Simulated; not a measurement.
# GeH₄Se: a spread of methods and bases

How do the results and run time of GeH₄Se respond when the settings are drawn wide?

Computed with an electronic-structure code, Gaussian basis. Level: the settings change from run to run.

## 1. The molecule

The geometry comes from an earlier relaxation with PBE0-D4 in a triple-zeta def2 set; it is a stationary point.

SMILES `[GeH3][SeH]`, 6 atoms, charge 0, spin multiplicity 1.

Atoms are counted from 1 here; the program's logs count them from 0.

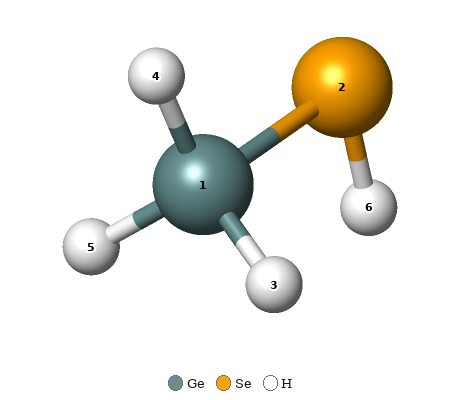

The geometry (germanium teal, selenium orange, hydrogen white); atoms are numbered from 1 in the order of the file.

## 2. revPBE/aug-pcseg-2

Options: atoms shaken by 0.03 Å.

File in.yaml:

```yaml
crystal:
  periodic: [false, false, false]
  atoms:
    - {symbol: Ge, position_ang: [-0.228022, -0.323789, -0.466093]}
    - {symbol: Se, position_ang: [-0.216158, 0.984374, 1.550300]}
    - {symbol: H, position_ang: [0.386404, -1.684615, -0.240379]}
    - {symbol: H, position_ang: [-1.698764, -0.496300, -0.864565]}
    - {symbol: H, position_ang: [0.493364, 0.410066, -1.552873]}
    - {symbol: H, position_ang: [1.256978, 0.975380, 1.630730]}
basis:
  gaussian: {orbitals: aug-pcseg-2}
hamiltonian: {xc: {name: revPBE}}
```

Started as:

```bash
> dft run in.yaml --threads 4 --pin off --events-out ev --progress --plain --max-ram 10444MiB
```

Output:

```text
Functional definition: revPBE
  name "revPBE"
  cite "Zhang & Yang, Phys. Rev. Lett. 80, 890 (1998) doi:10.1103/PhysRevLett.80.890"
  cite "Perdew, Burke & Ernzerhof, Phys. Rev. Lett. 77, 3865 (1996) doi:10.1103/PhysRevLett.77.3865"
  parameter kappa = 1.245
  parameter beta = 0.06672455060314922
  exchange = pbe_x(kappa = kappa, mu = beta*pi^2/3)
  correlation = pbe_c(beta = beta)
1116 factors; their error is unknown
mean field evaluation 1: about -121925.1731 eV, gradient 2.4e1 eV
mean field evaluation 2: about -121925.8532 eV, gradient 1.7e1 eV
mean field evaluation 4: about -121926.3466 eV, gradient 1.3e0 eV
mean field evaluation 8: about -121926.3150 eV, gradient 1.9e-1 eV
mean field evaluation 16: about -121926.3150 eV, gradient 1.3e-5 eV
mean field -121926.31501826 eV, -4480.7094322965 hartree, gradient 1.3e-5 eV, S^2 0.000000; 0 other end points of the search recorded, 0 dependent functions left out
reference -121926.31508766 eV, -4480.7094348467 hartree; 35, 35 occupied and 175, 175 virtual orbitals, 1116 factors
Total energy: -121926.31508766 eV, -4480.7094348467 hartree
```

Run time: 3.4 s. Hardware: 4 threads of Arm Neoverse N1, shared host.

## 3. r2SCAN50/aug-pcseg-2

This run has unrestricted orbitals.

File in.yaml:

```yaml
crystal:
  periodic: [false, false, false]
  atoms:
    - {symbol: Ge, position_ang: [-0.230442, -0.302881, -0.474954]}
    - {symbol: Se, position_ang: [-0.201271, 0.977657, 1.503363]}
    - {symbol: H, position_ang: [0.398442, -1.682307, -0.230377]}
    - {symbol: H, position_ang: [-1.714909, -0.444898, -0.831355]}
    - {symbol: H, position_ang: [0.525152, 0.426419, -1.595263]}
    - {symbol: H, position_ang: [1.265229, 0.961910, 1.582386]}
basis:
  gaussian: {orbitals: aug-pcseg-2}
magnetization: {spin_polarized: true, initial_magnetization: 0}
hamiltonian: {xc: {name: r2SCAN50}}
output: {forces: true}
```

Same command.

Output:

```text
Functional definition: r2SCAN50
  name "r2SCAN50"
  cite "Bursch, Neugebauer, Ehlert & Grimme, J. Chem. Phys. 156, 134105 (2022) doi:10.1063/5.0086040"
  cite "Furness, Kaplan, Ning, Perdew & Sun, J. Phys. Chem. Lett. 11, 8208 (2020) doi:10.1021/acs.jpclett.0c02405"
  cite "Furness, Kaplan, Ning, Perdew & Sun, J. Phys. Chem. Lett. 11, 9248 (2020) doi:10.1021/acs.jpclett.0c03077"
  parent r2scan
  parameter a = 0.5
  parameter k0 = 0.174
  parameter k1 = 0.065
  parameter a1 = 4.9479
  exchange = (1 - a)*r2scan_x(k0 = k0, k1 = k1, a1 = a1) + a*exact_x
  correlation = r2scan_c
1248 factors; their error is unknown
mean field evaluation 1: about -121931.5531 eV, gradient 7.0e0 eV
mean field evaluation 2: about -121931.7751 eV, gradient 3.6e0 eV
mean field evaluation 4: about -121931.8175 eV, gradient 1.6e-1 eV
mean field evaluation 8: about -121933.1356 eV, gradient 1.8e-1 eV
mean field -121933.13565898 eV, -4480.9600862196 hartree, gradient 3.8e-5 eV, S^2 0.000000; 0 other end points of the search recorded, 0 dependent functions left out
the calculation of the forces begins
reference -121933.13567093 eV, -4480.9600866587 hartree; 35, 35 occupied and 175, 175 virtual orbitals, 1248 factors
Total energy: -121933.13567093 eV, -4480.9600866587 hartree
Atom 0 at    -0.230442    -0.302881    -0.474954 Å, force    -0.028304    -0.023278    -0.038230 eV/Å
Atom 1 at    -0.201271     0.977657     1.503363 Å, force     0.335279    -0.136856    -0.189188 eV/Å
Atom 2 at     0.398442    -1.682307    -0.230377 Å, force    -0.106942     0.246480    -0.030625 eV/Å
Atom 3 at    -1.714909    -0.444898    -0.831355 Å, force     0.252986     0.024274     0.061359 eV/Å
Atom 4 at     0.525152     0.426419    -1.595263 Å, force    -0.129465    -0.118569     0.205340 eV/Å
Atom 5 at     1.265229     0.961910     1.582386 Å, force    -0.323555     0.007948    -0.008656 eV/Å
Dipole moment:     0.113613    -0.127659    -0.189067 e Å
```

Run time: 16 s. Hardware: 4 threads of Arm Neoverse N1, shared host; peak memory 0.83 GiB.

Largest force 0.409 eV/Å, dipole 1.22 D, ⟨S²⟩ 0.000.

## 4. BLYP/ANO-RCC-VTZP

Options: unrestricted orbitals, coordinates scaled by 0.96, D3(BJ) with three-body dispersion, relativity set to none, high accuracy.

File in.yaml:

```yaml
crystal:
  periodic: [false, false, false]
  atoms:
    - {symbol: Ge, position_ang: [-0.221225, -0.290766, -0.455955]}
    - {symbol: Se, position_ang: [-0.193220, 0.938551, 1.443229]}
    - {symbol: H, position_ang: [0.382504, -1.615015, -0.221162]}
    - {symbol: H, position_ang: [-1.646313, -0.427102, -0.798101]}
    - {symbol: H, position_ang: [0.504146, 0.409362, -1.531453]}
    - {symbol: H, position_ang: [1.214619, 0.923434, 1.519090]}
basis:
  gaussian: {orbitals: ANO-RCC-VTZP}
magnetization: {spin_polarized: true, initial_magnetization: 0}
hamiltonian: {xc: {name: BLYP}, dispersion: d3bjatm, pseudopotentials: {relativity: none}}
accuracy: high
output: {forces: true}
```

Same command.

Output:

```text
Functional definition: BLYP
  name "BLYP"
  cite "Becke, Phys. Rev. A 38, 3098 (1988) doi:10.1103/PhysRevA.38.3098"
  cite "Lee, Yang & Parr, Phys. Rev. B 37, 785 (1988) doi:10.1103/PhysRevB.37.785"
  parameter beta = 0.0042
  parameter a = 0.04918
  parameter b = 0.132
  parameter c = 0.2533
  parameter d = 0.349
  exchange = b88_x(beta = beta)
  correlation = lyp_c(a = a, b = b, c = c, d = d)
2649 factors; integrals over basis functions are off by at most 4.0e-9 eV
mean field evaluation 1: about -121076.9449 eV, gradient 1.9e1 eV
mean field evaluation 2: about -121077.5840 eV, gradient 2.0e1 eV
mean field evaluation 4: about -121078.2458 eV, gradient 8.0e-1 eV
mean field evaluation 8: about -121078.2460 eV, gradient 1.7e-2 eV
mean field evaluation 16: about -121078.2460 eV, gradient 9.7e-7 eV
mean field -121078.24603088 eV, -4449.5434718522 hartree, gradient 5.4e-8 eV, S^2 0.000000; 0 other end points of the search recorded, 0 dependent functions left out
the calculation of the forces begins
reference -121078.24608329 eV, -4449.5434737781 hartree; 35, 35 occupied and 107, 107 virtual orbitals, 2649 factors
WARN: the results are in doubt because the basis set is contracted for relativity, which is off
Total energy: -121078.50018080 eV, -4449.5528116894 hartree
Atom 0 at    -0.221225    -0.290766    -0.455955 Å, force     0.062719    -0.184260    -0.277932 eV/Å
Atom 1 at    -0.193220     0.938551     1.443229 Å, force     2.061329     0.767157     1.326877 eV/Å
Atom 2 at     0.382504    -1.615015    -0.221162 Å, force     0.406061    -0.946917     0.139734 eV/Å
Atom 3 at    -1.646313    -0.427102    -0.798101 Å, force    -0.989351    -0.131096    -0.293671 eV/Å
Atom 4 at     0.504146     0.409362    -1.531453 Å, force     0.489811     0.477057    -0.783274 eV/Å
Atom 5 at     1.214619     0.923434     1.519090 Å, force    -2.030569     0.018059    -0.111734 eV/Å
Dipole moment:     0.104960    -0.104541    -0.154124 e Å
In doubt: the basis set is contracted for relativity, which is off
```

It took 2.3 min on 4 threads of Arm Neoverse N1, shared host; peak memory 0.59 GiB.

Largest force 2.569 eV/Å, dipole 1.03 D, ⟨S²⟩ 0.000. The log holds a warning on this run.

## 5. BLYP/cc-pVDZ

Set apart from the defaults: a grid of angular degree 23, D3(BJ) with three-body dispersion.

File in.yaml:

```yaml
crystal:
  periodic: [false, false, false]
  atoms:
    - {symbol: Ge, position_ang: [-0.230442, -0.302881, -0.474954]}
    - {symbol: Se, position_ang: [-0.201271, 0.977657, 1.503363]}
    - {symbol: H, position_ang: [0.398442, -1.682307, -0.230377]}
    - {symbol: H, position_ang: [-1.714909, -0.444898, -0.831355]}
    - {symbol: H, position_ang: [0.525152, 0.426419, -1.595263]}
    - {symbol: H, position_ang: [1.265229, 0.961910, 1.582386]}
basis:
  gaussian: {orbitals: cc-pVDZ, final_grid: {core_spheres: 8, valence_spheres: 7, degree: 23}}
hamiltonian: {xc: {name: BLYP}, dispersion: d3bjatm}
```

Same command.

Output:

```text
Functional definition: BLYP
  name "BLYP"
  cite "Becke, Phys. Rev. A 38, 3098 (1988) doi:10.1103/PhysRevA.38.3098"
  cite "Lee, Yang & Parr, Phys. Rev. B 37, 785 (1988) doi:10.1103/PhysRevB.37.785"
  parameter beta = 0.0042
  parameter a = 0.04918
  parameter b = 0.132
  parameter c = 0.2533
  parameter d = 0.349
  exchange = b88_x(beta = beta)
  correlation = lyp_c(a = a, b = b, c = c, d = d)
991 factors; their error is unknown
mean field evaluation 1: about -121933.0602 eV, gradient 1.5e1 eV
mean field evaluation 2: about -121933.6127 eV, gradient 8.5e0 eV
mean field evaluation 4: about -121933.8172 eV, gradient 8.0e-1 eV
mean field evaluation 8: about -121933.8025 eV, gradient 5.8e-3 eV
mean field -121933.80247910 eV, -4480.9845914073 hartree, gradient 5.5e-5 eV, S^2 0.000000; 0 other end points of the search recorded, 0 dependent functions left out
reference -121933.80277079 eV, -4480.9846021265 hartree; 35, 35 occupied and 39, 39 virtual orbitals, 991 factors
Total energy: -121934.05003567 eV, -4480.9936889433 hartree
```

It took 0.5 s on 4 threads of Arm Neoverse N1, shared host.

## 6. RPBE/cc-pVTZ-DK

Options: charge +1, multiplicity 2, atoms shaken by 0.03 Å, high accuracy.

File in.yaml:

```yaml
crystal:
  periodic: [false, false, false]
  atoms:
    - {symbol: Ge, position_ang: [-0.232540, -0.339410, -0.479272]}
    - {symbol: Se, position_ang: [-0.197515, 0.979124, 1.572247]}
    - {symbol: H, position_ang: [0.399208, -1.700166, -0.256405]}
    - {symbol: H, position_ang: [-1.747325, -0.387738, -0.847801]}
    - {symbol: H, position_ang: [0.522209, 0.455078, -1.613240]}
    - {symbol: H, position_ang: [1.255596, 0.918226, 1.613969]}
basis:
  gaussian: {orbitals: cc-pVTZ-DK}
total_charge: 1
magnetization: {spin_polarized: true, initial_magnetization: 1}
hamiltonian: {xc: {name: RPBE}}
accuracy: high
output: {forces: true}
```

Launched as before.

Output:

```text
Functional definition: RPBE
  name "RPBE"
  cite "Hammer, Hansen & Nørskov, Phys. Rev. B 59, 7413 (1999) doi:10.1103/PhysRevB.59.7413"
  cite "Perdew, Burke & Ernzerhof, Phys. Rev. Lett. 77, 3865 (1996) doi:10.1103/PhysRevLett.77.3865"
  parameter kappa = 0.804
  parameter beta = 0.06672455060314922
  exchange = rpbe_x(kappa = kappa, mu = beta*pi^2/3)
  correlation = pbe_c(beta = beta)
2292 factors; integrals over basis functions are off by at most 4.6e-9 eV
mean field evaluation 1: about -123283.9357 eV, gradient 1.5e1 eV
mean field evaluation 2: about -123280.8373 eV, gradient 2.1e1 eV
mean field evaluation 4: about -123285.2467 eV, gradient 2.6e0 eV
mean field evaluation 8: about -123285.2954 eV, gradient 1.0e-1 eV
mean field evaluation 16: about -123285.2955 eV, gradient 1.1e-4 eV
mean field -123285.29545836 eV, -4530.6510423200 hartree, gradient 5.9e-8 eV, S^2 0.753851; 1 other end points of the search recorded, 0 dependent functions left out
the calculation of the forces begins
reference -123285.29546208 eV, -4530.6510424568 hartree; 35, 34 occupied and 107, 108 virtual orbitals, 2292 factors
Total energy: -123285.29546208 eV, -4530.6510424568 hartree
Relativity: scalar
Atom 0 at    -0.232540    -0.339410    -0.479272 Å, force    -0.799341     0.076299    -1.572208 eV/Å
Atom 1 at    -0.197515     0.979124     1.572247 Å, force    -0.614851     0.122553     0.090680 eV/Å
Atom 2 at     0.399208    -1.700166    -0.256405 Å, force     0.249050    -0.212515     0.376979 eV/Å
Atom 3 at    -1.747325    -0.387738    -0.847801 Å, force     0.373859     0.022921     0.338134 eV/Å
Atom 4 at     0.522209     0.455078    -1.613240 Å, force    -0.032087    -0.028367     0.618246 eV/Å
Atom 5 at     1.255596     0.918226     1.613969 Å, force     0.823370     0.019109     0.148168 eV/Å
Dipole moment:     0.193713     0.043017     0.113578 e Å
```

It took 14 s on 4 threads of Arm Neoverse N1, shared host; peak memory 0.5 GiB.

Largest force 1.765 eV/Å, ⟨S²⟩ 0.754.

[end of part 1 of 2]
